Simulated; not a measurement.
# LiPb: a two-dimensional strain map, part 3 of 3

Aim: for LiPb, map the energy over biaxial and axial strain.

DFT PBEsol, scalar-relativistic, plane waves, PAW.

## Step 22: p = 0.050, q = -0.025

Contents of input.yaml:

```yaml
crystal:
  lattice:
    - [2.6181752981, 1.5116042131, 2.01110325]
    - [-2.6181752981, 1.5116042131, 2.01110325]
    - [0.0, -3.0232084263, 2.01110325]
  atoms:
    - { symbol: Li, position: [0.5, 0.5, 0.5] }
    - { symbol: Pb, position: [0.0, 0.0, 0.0] }
basis:
  ecutwfc: 420
kpoints:
  mp_grid: { grid: [12, 12, 12] }
hamiltonian:
  xc: pbesol
scf:
  occupations: { method: gaussian, width: 0.15 }
output:
  forces: true
  stress: true
  eigenvalues: true
```

Run with:

```sh
$ dft run input.yaml --threads 1 --pin off --max-ram 2560MiB --backend cpu --events-out ev --progress --plain --runs-dir out
```

What it wrote, cut to the lines that bear on the results:

```text
[...]
SCF converged after 7 iterations
Free energy (F): -11958.470874 eV
[...]
E sigma→0 (E₀):  -11958.465539 eV
Entropy (-TS):   -0.010671 eV (-5.336 meV/atom)
Fermi energy:    7.260411 eV
[...]
--- Forces (eV/Å), atoms counted from 1 ---
  atom   1  Li     0.00000000     0.00000000     0.00000000
  atom   2  Pb     0.00000000    -0.00000000     0.00000000
[...]
--- Stress (GPa, compression-positive) ---
       -3.355731       0.000000      -0.000000
        0.000000      -3.355731      -0.000000
        0.000000      -0.000000      -1.428796
  P = ⅓ Tr σ = -2.7134 GPa (-27.134 kbar)
--- Band table (eV; the first three rows and the last of 189) ---
  k-point 0: bands = ["-38.7974", "-9.5029", "-9.5029", "-9.3190", "-9.3101", "-9.3101", "-2.8740", "9.1671", "9.6054", "9.6054", "12.0686", "13.5197", "13.5197"]
[...]
```

Run time: 8.9 s. Hardware: 1 thread of Arm Neoverse V1, shared host; peak memory 0.38 GiB.

## Step 23: At p = 0.050, q = 0.025

input.yaml, as its differences from that of step 22:

```diff
@@ -2,5 +2,5 @@
   lattice:
-    - [2.6181752981, 1.5116042131, 2.01110325]
-    - [-2.6181752981, 1.5116042131, 2.01110325]
-    - [0.0, -3.0232084263, 2.01110325]
+    - [2.6181752981, 1.5116042131, 2.11423675]
+    - [-2.6181752981, 1.5116042131, 2.11423675]
+    - [0.0, -3.0232084263, 2.11423675]
   atoms:
```

Run with:

```sh
$ dft run input.yaml --threads 1 --pin off --max-ram 2560MiB --backend cpu --events-out ev --progress --plain --runs-dir out
```

What it wrote, cut to the lines that bear on the results:

```text
[...]
SCF converged after 7 iterations
Free energy (F): -11958.431037 eV
[...]
E sigma→0 (E₀):  -11958.425620 eV
Entropy (-TS):   -0.010835 eV (-5.418 meV/atom)
Fermi energy:    6.733864 eV
[...]
--- Forces (eV/Å), atoms counted from 1 ---
  atom   1  Li     0.00000000    -0.00000000     0.00000000
  atom   2  Pb     0.00000000     0.00000000     0.00000000
[...]
--- Stress (GPa, compression-positive) ---
       -3.924669      -0.000000      -0.000000
        0.000000      -3.924669      -0.000000
        0.000000      -0.000000      -3.637859
  P = ⅓ Tr σ = -3.8291 GPa (-38.291 kbar)
--- Band table (eV; the first three rows and the last of 189) ---
  k-point 0: bands = ["-39.3759", "-9.9898", "-9.9898", "-9.8283", "-9.8272", "-9.8272", "-3.1767", "8.8081", "8.8837", "8.8837", "11.1281", "12.8460", "12.8460"]
[...]
```

Run time: 8.5 s. Hardware: 1 thread of Arm Neoverse V1, shared host; peak memory 0.38 GiB.

## Step 24: Point p = -0.025, q = -0.025

input.yaml, as its differences from that of step 23:

```diff
@@ -2,5 +2,5 @@
   lattice:
-    - [2.6181752981, 1.5116042131, 2.11423675]
-    - [-2.6181752981, 1.5116042131, 2.11423675]
-    - [0.0, -3.0232084263, 2.11423675]
+    - [2.4311627768, 1.4036324836, 2.01110325]
+    - [-2.4311627768, 1.4036324836, 2.01110325]
+    - [0.0, -2.8072649673, 2.01110325]
   atoms:
```

Run with:

```sh
$ dft run input.yaml --threads 1 --pin off --max-ram 2560MiB --backend cpu --events-out ev --progress --plain --runs-dir out
```

What it wrote, cut to the lines that bear on the results:

```text
[...]
SCF converged after 7 iterations
Free energy (F): -11958.507714 eV
[...]
E sigma→0 (E₀):  -11958.503141 eV
Entropy (-TS):   -0.009145 eV (-4.573 meV/atom)
Fermi energy:    9.039876 eV
[...]
--- Forces (eV/Å), atoms counted from 1 ---
  atom   1  Li    -0.00000000     0.00000000     0.00000000
  atom   2  Pb    -0.00000000    -0.00000000     0.00000000
[...]
--- Stress (GPa, compression-positive) ---
        2.387762      -0.000000      -0.000000
       -0.000000       2.387762       0.000000
        0.000000       0.000000       1.783512
  P = ⅓ Tr σ = 2.1863 GPa (21.863 kbar)
--- Band table (eV; the first three rows and the last of 189) ---
  k-point 0: bands = ["-36.9966", "-7.9325", "-7.9325", "-7.6220", "-7.6220", "-7.6190", "-1.9002", "11.3147", "11.3147", "11.4102", "15.1181", "15.6463", "15.6463"]
[...]
```

It took 6.2 s on 1 thread of Arm Neoverse V1, shared host; peak memory 0.36 GiB.

## Step 25: p = -0.025, q = 0.025

input.yaml, as its differences from that of step 24:

```diff
@@ -2,5 +2,5 @@
   lattice:
-    - [2.4311627768, 1.4036324836, 2.01110325]
-    - [-2.4311627768, 1.4036324836, 2.01110325]
-    - [0.0, -2.8072649673, 2.01110325]
+    - [2.4311627768, 1.4036324836, 2.11423675]
+    - [-2.4311627768, 1.4036324836, 2.11423675]
+    - [0.0, -2.8072649673, 2.11423675]
   atoms:
```

Run with:

```sh
$ dft run input.yaml --threads 1 --pin off --max-ram 2560MiB --backend cpu --events-out ev --progress --plain --runs-dir out
```

What it wrote, cut to the lines that bear on the results:

```text
[...]
SCF converged after 7 iterations
Free energy (F): -11958.510888 eV
[...]
E sigma→0 (E₀):  -11958.505977 eV
Entropy (-TS):   -0.009822 eV (-4.911 meV/atom)
Fermi energy:    8.394945 eV
[...]
--- Forces (eV/Å), atoms counted from 1 ---
  atom   1  Li     0.00000000     0.00000000     0.00000000
  atom   2  Pb    -0.00000000    -0.00000000     0.00000000
[...]
--- Stress (GPa, compression-positive) ---
        0.861539       0.000000      -0.000000
        0.000000       0.861539       0.000000
       -0.000000       0.000000      -1.108671
  P = ⅓ Tr σ = 0.2048 GPa (2.048 kbar)
--- Band table (eV; the first three rows and the last of 189) ---
  k-point 0: bands = ["-37.6213", "-8.4832", "-8.4832", "-8.2246", "-8.2246", "-8.2143", "-2.2416", "10.5464", "10.5464", "10.9876", "14.0455", "14.9069", "14.9070"]
[...]
```

It took 6.4 s on 1 thread of Arm Neoverse V1, shared host; peak memory 0.37 GiB.

## Step 26: At p = 0.025, q = -0.025

input.yaml, as its differences from that of step 25:

```diff
@@ -2,5 +2,5 @@
   lattice:
-    - [2.4311627768, 1.4036324836, 2.11423675]
-    - [-2.4311627768, 1.4036324836, 2.11423675]
-    - [0.0, -2.8072649673, 2.11423675]
+    - [2.555837791, 1.4756136366, 2.01110325]
+    - [-2.555837791, 1.4756136366, 2.01110325]
+    - [0.0, -2.9512272733, 2.01110325]
   atoms:
```

Run with:

```sh
$ dft run input.yaml --threads 1 --pin off --max-ram 2560MiB --backend cpu --events-out ev --progress --plain --runs-dir out
```

What it wrote, cut to the lines that bear on the results:

```text
[...]
SCF converged after 7 iterations
Free energy (F): -11958.508374 eV
[...]
E sigma→0 (E₀):  -11958.503299 eV
Entropy (-TS):   -0.010150 eV (-5.075 meV/atom)
Fermi energy:    7.813806 eV
[...]
--- Forces (eV/Å), atoms counted from 1 ---
  atom   1  Li     0.00000000     0.00000000     0.00000000
  atom   2  Pb     0.00000000     0.00000000    -0.00000000
[...]
--- Stress (GPa, compression-positive) ---
       -1.923297       0.000000       0.000000
        0.000000      -1.923297      -0.000000
        0.000000      -0.000000      -0.602904
  P = ⅓ Tr σ = -1.4832 GPa (-14.832 kbar)
--- Band table (eV; the first three rows and the last of 189) ---
  k-point 0: bands = ["-38.2342", "-9.0074", "-9.0074", "-8.7871", "-8.7805", "-8.7805", "-2.5694", "9.8645", "10.1326", "10.1326", "13.0037", "14.1709", "14.1709"]
[...]
```

It took 6.6 s on 1 thread of Arm Neoverse V1, shared host; peak memory 0.37 GiB.

## Step 27: At p = 0.025, q = 0.025

input.yaml, as its differences from that of step 26:

```diff
@@ -2,5 +2,5 @@
   lattice:
-    - [2.555837791, 1.4756136366, 2.01110325]
-    - [-2.555837791, 1.4756136366, 2.01110325]
-    - [0.0, -2.9512272733, 2.01110325]
+    - [2.555837791, 1.4756136366, 2.11423675]
+    - [-2.555837791, 1.4756136366, 2.11423675]
+    - [0.0, -2.9512272733, 2.11423675]
   atoms:
@@ -20 +20,5 @@
   eigenvalues: true
+  write_density: true
+  write_potential: true
+  elf: true
+  volumetric_format: npy
```

Run with:

```sh
$ dft run input.yaml --threads 1 --pin off --max-ram 2560MiB --backend cpu --events-out ev --progress --plain --runs-dir out
```

What it wrote, cut to the lines that bear on the results:

```text
Warning: RAYON_NUM_THREADS=1 ignored (pool sized by the plan → 1); use --threads N
[...]
[... 4 set-up lines as earlier in the session ...]
[...]
Crystal: 2 atoms, lattice volume = 47.842 Å³
[...]
  atom   1  Li     0.00000000     0.00000000     0.00000000
  atom   2  Pb    -0.00000000     0.00000000     0.00000000
[...]
--- Stress (GPa, compression-positive) ---
       -2.705663       0.000000       0.000000
        0.000000      -2.705663       0.000000
        0.000000       0.000000      -3.077198
  P = ⅓ Tr σ = -2.8295 GPa (-28.295 kbar)
--- Band table (eV; the first three rows and the last of 189) ---
  k-point 0: bands = ["-38.8262", "-9.5153", "-9.5153", "-9.3248", "-9.3248", "-9.3232", "-2.8843", "9.3954", "9.3954", "9.4856", "12.0216", "13.4772", "13.4772"]
[...]
```

Run time: 11 s. Hardware: 1 thread of Arm Neoverse V1, shared host; peak memory 0.38 GiB.

The maps below are laid out on this run's own conventional cell (a, b, c = 5.112, 5.112, 6.343 Å).

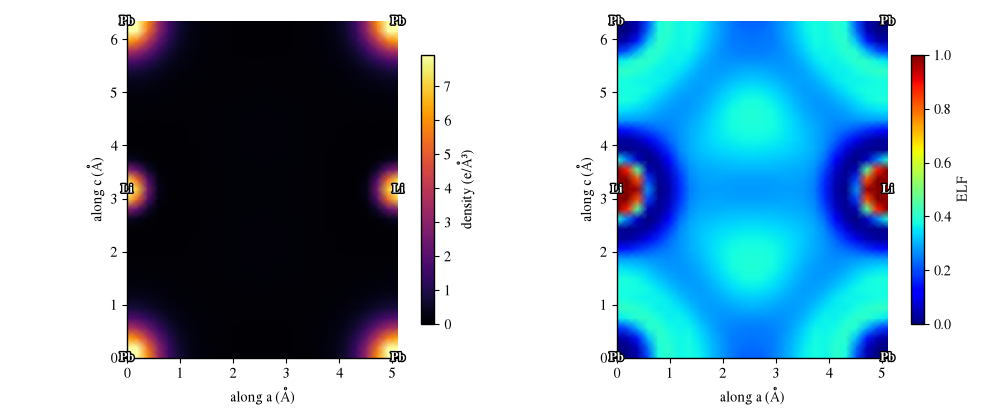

Density (left) and ELF (right) in a lattice plane of the grid's cell (edges 5.11 and 6.34 Å, at 0.000 of the third edge), which holds Li and Pb. Only atoms in the plane are labelled; the density scale stops at 7.93 e/Å³. Both are smooth fields of the valence electrons: close to the nuclei they are not physical.

## Step 28: All points together

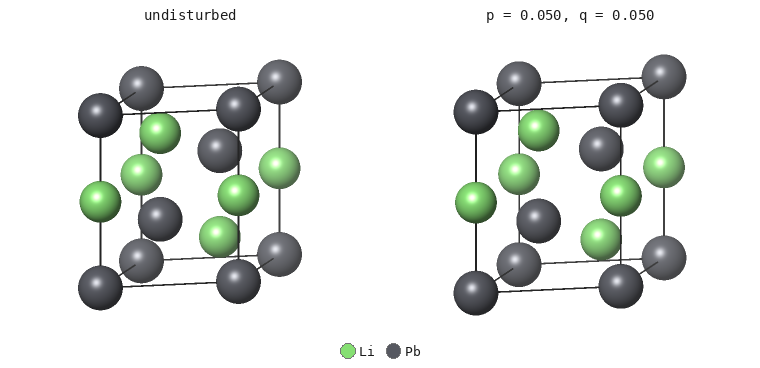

The undisturbed cell and the costliest point of the scan, at one scale, with neighbouring cells.

Energy above the undisturbed cell in meV/atom; points alike by symmetry are filled in, and a dash was not computed:

```csv
p \ q,-0.050,-0.025,0.000,0.025,0.050
-0.050,45.9,31.3,22.5,18.8,19.3
-0.025,15.4,6.2,3.1,4.6,10.2
0.000,3.5,-1.2,0.0,5.9,15.5
0.025,6.6,5.9,10.6,19.9,32.8
0.050,22.0,24.7,32.5,44.6,60.1
```

Pressure in GPa:

```
 p \ q  -0.050  -0.025  0.000  0.025  0.050
-0.050     6.3     4.8    3.5    2.4    1.4
-0.025     3.4     2.2    1.1    0.2   -0.6
 0.000     1.2     0.1   -0.8   -1.5   -2.1
 0.025    -0.6    -1.5   -2.2   -2.8   -3.3
 0.050    -2.0    -2.7   -3.3   -3.8   -4.2
```

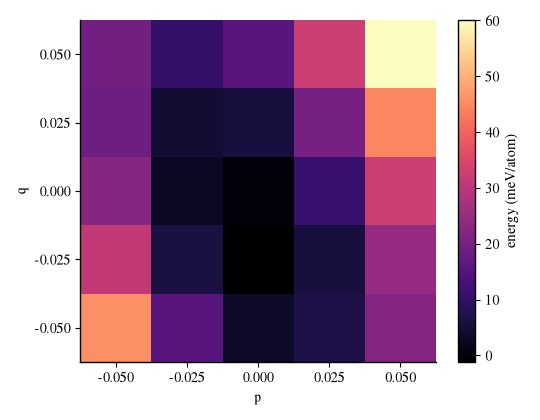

The energy map; blank cells were not computed.

## Step 29: What came out

The summary covers parts 1 to 3.

```
                         quantity                                     value
                    highest point  60.1 meV/atom at (p, q) = (0.050, 0.050)
lowest point away from the origin          -1.2 meV/atom at (0.000, -0.025)
```

Of the points run, the lowest is (0.000, -0.025), 1.2 meV/atom below the undisturbed cell, which was taken as given and not relaxed at this level. At |p| = |q| = 0.050, points where p and q have the same sign cost 53.0 meV/atom on average, those of opposite sign 20.7: stretching in the plane is cheaper with a contraction along z. The runs treat Pb without spin-orbit coupling.
